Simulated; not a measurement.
Single-point calculation of WS2

System: WS2 (3 atoms in the cell).
Method: DFT PBE+D3(BJ), scalar-relativistic, plane waves, PAW, PAW set soft_1, no spin polarisation.

The structure derives from an entry of the Crystallography Open Database. Figures and captions count atoms from 1; the log counts them from 0 in places.

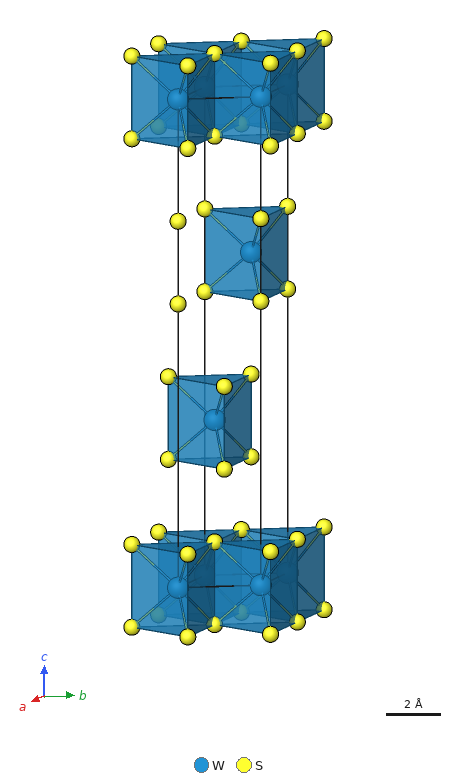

Fig. 1: The input geometry (polyhedral view of the cell 3 times as large as that of the calculation, set on its symmetry axes, seen slightly off an axis; polyhedra are completed across the faces of the cell). An atom can appear more than once, as a periodic image.

## Input file
```yaml
crystal:
  lattice:
    - [1.5790003843, 0.9116362969, 6.16333]
    - [-1.5790003843, 0.9116362969, 6.16333]
    - [0.0, -1.8232725938, 6.16333]
  atoms:
    - { symbol: W, position: [0.0, 0.0, 0.0] }
    - { symbol: S, position: [0.7503, 0.7503, 0.7503] }
    - { symbol: S, position: [0.581, 0.581, 0.581] }
basis:
  ecutwfc: 420
kpoints:
  mp_grid: { grid: [6, 6, 6] }
hamiltonian:
  xc: pbe
  pseudopotentials: { kind: paw, paw: { folder: soft_1 } }
  dispersion: d3bj
scf:
  occupations: { method: gaussian, width: 0.1 }
output:
  forces: true
  stress: true
  eigenvalues: true
```

Hardware: 1 thread of Arm Neoverse N1, 24 GiB of memory available, shared host.

Command:
```bash
dft run input.yaml --threads 1 --pin off --max-ram 3072MiB --backend cpu --events-out ev --progress --plain --runs-dir out
```

## Log
```
basis.fft_grid_basis auto: the FFT boxes are laid along the combinations [[1, 0, -1], [0, 1, -1], [0, 0, 1]] of the cell's own vectors, 3.158, 3.158 and 6.427 Å long. The dense box has 24×24×45 points. Along the cell's own vectors, as sized, it would have 45×45×45, 3.52 times as many. Of the 6 symmetry operations that the crystal satisfies within crystal.symmetry.tolerance (time reversal apart; of a slab, those that keep its plane) the dense box along the cell's own vectors carries 6, and the one as laid loses 4 of those. basis.fft_grid_basis: typed keeps the cell's own vectors: state it where this run's energies or levels are differenced outside the engine with another run's, or held beside a run that keeps those vectors.
Engine: dft, aarch64-unknown-linux-gnu
Pseudopotentials: kind: paw
Pseudopotential: W, paw, valence charge 14, recommended cutoff 420 eV (normal), [file]
Pseudopotential: S, paw, valence charge 6, recommended cutoff 420 eV (normal), [file]
Functional definition: PBE
  parameter kappa = 0.804
  parameter beta = 0.06672455060314922
  exchange = pbe_x(kappa = kappa, mu = beta*pi^2/3)
  correlation = pbe_c(beta = beta)
Crystal: 3 atoms, lattice volume = 53.232 Å³
Basis set: ecut = 420 eV, 1011 PW (Γ), FFT grids on a1−a3, a2−a3, a3, exchange–correlation on 48×48×90 points (8 copies of the dense FFT grid, shifted against one another)
Bands: 17, of which v1, the nominal top of the filled ones, is band 13 counted from 1 (12 counted from 0)
Symmetry: 6 space group operations
Space group: R3m (ITA 160), of the structure as read, at distance tolerance 3.8e-5 Å
k-points: 32 of 216 (time reversal used)
Non-local potential: W, projectors of the file, l = 0: 3, l = 1: 2, l = 2: 2, l = 3: 1
Non-local potential: S, projectors of the file, l = 0: 2, l = 1: 2, l = 2: 1
PAW form: soft (Blöchl's): semilocal exchange-correlation on the pseudo side does not see the compensation charge
PAW one-centre angular grid: W, 590 points (default); XC on 64 Gauss nodes
PAW one-centre angular grid: S, 110 points (default); XC on 64 Gauss nodes
Initial density: superposition of atomic densities (chi_scale 0.1, normalization cell, long waves kept (reshape's long-wave potential 0.03 eV rms))
Initial wavefunctions: pseudopotential atomic-orbital guess
Functional: x = pbe(κ = 0.804, μ = 0.2195149727645171), c = pbe(β = 0.06672455060314922)
SCF iter   1: F=—  HF=-12194.151454 eV  |F-HF|=—  |Δ(HF+E_count)|=         —  Δρ=4.12e-2  dr2=1.43e0  ethr=3.10e-3  ⟨swp⟩=6.1  Hψ=3300  notcnv=0
preconditioner: auto → none  [insulator: Δε(μ)=0.877 eV  Ē_g=8.994 eV  σ=0.100 eV  W_gap=1.00  n_scr=16 (ndim 8)  ℏωp=21.6 eV  f_vac=0.001  D(μ)=0.00/eV (n_scr^D=0)  ε∞_Penn≈6.8]
SCF iter   2: F=—  HF=-12193.782220 eV  |F-HF|=—  |Δ(HF+E_count)|=   3.69e-1  Δρ=1.88e-2  dr2=2.34e-1  ethr=3.10e-3  ⟨swp⟩=3.1  Hψ=1230  notcnv=0
SCF iter   3: F=—  HF=-12193.746313 eV  |F-HF|=—  |Δ(HF+E_count)|=   3.59e-2  Δρ=1.01e-2  dr2=3.25e-2  ethr=9.00e-4  ⟨swp⟩=2.6  Hψ=856  notcnv=0
SCF iter   4: F=—  HF=-12193.742852 eV  |F-HF|=—  |Δ(HF+E_count)|=   3.46e-3  Δρ=1.07e-3  dr2=7.20e-4  ethr=1.25e-4  ⟨swp⟩=2.4  Hψ=807  notcnv=0
SCF iter   5: F=—  HF=-12193.742845 eV  |F-HF|=—  |Δ(HF+E_count)|=   7.09e-6  Δρ=1.87e-4  dr2=2.14e-5  ethr=2.77e-6  ⟨swp⟩=2.1  Hψ=900  notcnv=0
SCF iter   6: F=—  HF=-12193.742840 eV  |F-HF|=—  |Δ(HF+E_count)|=   4.42e-6  Δρ=4.14e-5  dr2=1.34e-6  ethr=8.25e-8  ⟨swp⟩=2.5  Hψ=1020  notcnv=0
SCF iter   7: F=-12193.742840 eV  HF=-12193.742840 eV  |F-HF|=3.47e-10  |Δ(HF+E_count)|=   2.03e-7  Δρ=1.22e-5  dr2=5.11e-8  ethr=3.85e-10  ⟨swp⟩=9.0  Hψ=3243  notcnv=0
SCF 1 converged in 7 iterations: F = -12193.742840 eV  dr2 = 5.11e-8
  greatest PAW one-centre occupation: 0.999 electrons in one spin orbital (limit 2), on the W atom at site 0 (counted from 0), in its partial waves of l = 0
SCF converged after 7 iterations
Free energy (F): -12193.742840 eV
Harris-Foulkes:  -12193.742840 eV  (|F-HF|=3.47e-10)
Internal energy: -12193.742840 eV  (E = F + TS)
E sigma→0 (E₀):  -12193.742840 eV
Fermi energy:    12.206692 eV
--- Per-component energies (eV) ---
  E_band       = -188.041029
  E_kinetic    = 635.479411
  E_local      = -1709.939044  (includes V_loc(G=0)·N_el)
  E_nonlocal   = 43.912265
  E_hartree    = 710.975812
  E_xc         = -446.436764
  E_vxc        = -398.099815  (∫ρ·V_xc dr)
  E_paw        = -9794.773641  (= ΣΔE_a)
  E_vpaw       = -181.347809  (= ΣTr[D̂ρ^β])
  E_aug_tail   = 0.000154  (compensation charges beyond the density's cutoff)
  E_ewald      = -1631.680002
  E_disp       = -1.281031  (pairwise vdW)
  E_smearing   = -0.000000  (= −TS)
  E_closure    = -0.000000  (closes the sum)
  Σ components = -12193.742840   (vs F -12193.742840, Δ=0.00e0)
--- Forces (eV/Å), atoms counted from 1 ---
  atom   1  W     -0.00000000    -0.00000000    -0.60780978
  atom   2  S      0.00000000     0.00000000     0.52284821
  atom   3  S     -0.00000000    -0.00000000     0.08494231
  max |Σ_I F_I| component: 1.93e-5 eV/Å
--- Stress (GPa, compression-positive) ---
        0.427652       0.000000       0.000000
        0.000000       0.427652      -0.000000
        0.000000      -0.000000       0.859305
  P = ⅓ Tr σ = 0.5715 GPa (5.715 kbar)
--- Band table (eV; the first three rows and the last of 32) ---
  k-point 0: bands = ["-62.8931", "-27.1710", "-26.9881", "-26.9881", "-3.9812", "-1.9841", "4.0364", "8.1533", "8.1533", "9.4013", "9.4013", "10.1209", "10.5002", "13.8887", "13.8887", "14.2329", "14.2329"]
  k-point 1: bands = ["-62.8884", "-27.1541", "-27.0811", "-27.0097", "-3.5196", "-1.8526", "4.5842", "7.1505", "8.1545", "8.5668", "8.8062", "10.1257", "10.4819", "13.2264", "13.8751", "14.0955", "14.6279"]
  k-point 2: bands = ["-62.8790", "-27.2627", "-27.1199", "-27.0526", "-2.4245", "-1.5466", "4.9969", "6.1870", "6.6568", "7.8791", "9.3661", "9.4905", "9.7801", "13.4093", "13.7308", "15.0297", "15.3952"]
  k-point 31: bands = ["-62.8931", "-27.1711", "-26.9882", "-26.9882", "-3.7589", "-2.4103", "5.0668", "7.8539", "8.1375", "8.1375", "9.4340", "9.4340", "11.7064", "13.9994", "13.9994", "14.0771", "14.0771"]
```

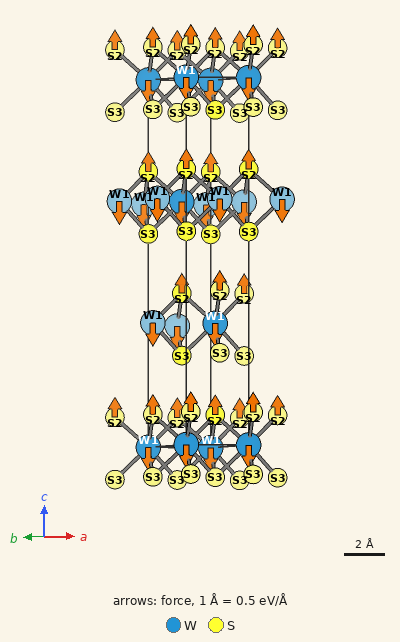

Fig. 2: Forces on the atoms as orange arrows (ball-and-stick view of the cell 3 times as large as that of the calculation, set on its symmetry axes, seen at an oblique angle; neighbours outside the cell are drawn fainter; atoms are numbered from 1 in the order of the input). The largest act on W1 (0.61 eV/Å); S2 (0.52 eV/Å). The geometry is not a stationary point of this energy.

## Summary

| quantity | value |
| --- | --- |
| outcome | converged |
| space group (tolerance 0.01 Å) | R3m (160) |
| electrons treated | 26 |
| free energy | −12193.7428 eV |
| Fermi energy | 12.207 eV |
| gap on the k-point mesh | 1.02 eV |
| pressure | 0.57 GPa |
| largest force (length of the vector) | 0.608 eV/Å |
| wall time | 5 s |
| peak memory | 0.31 GiB |

Spin–orbit coupling is left out, which matters for W.
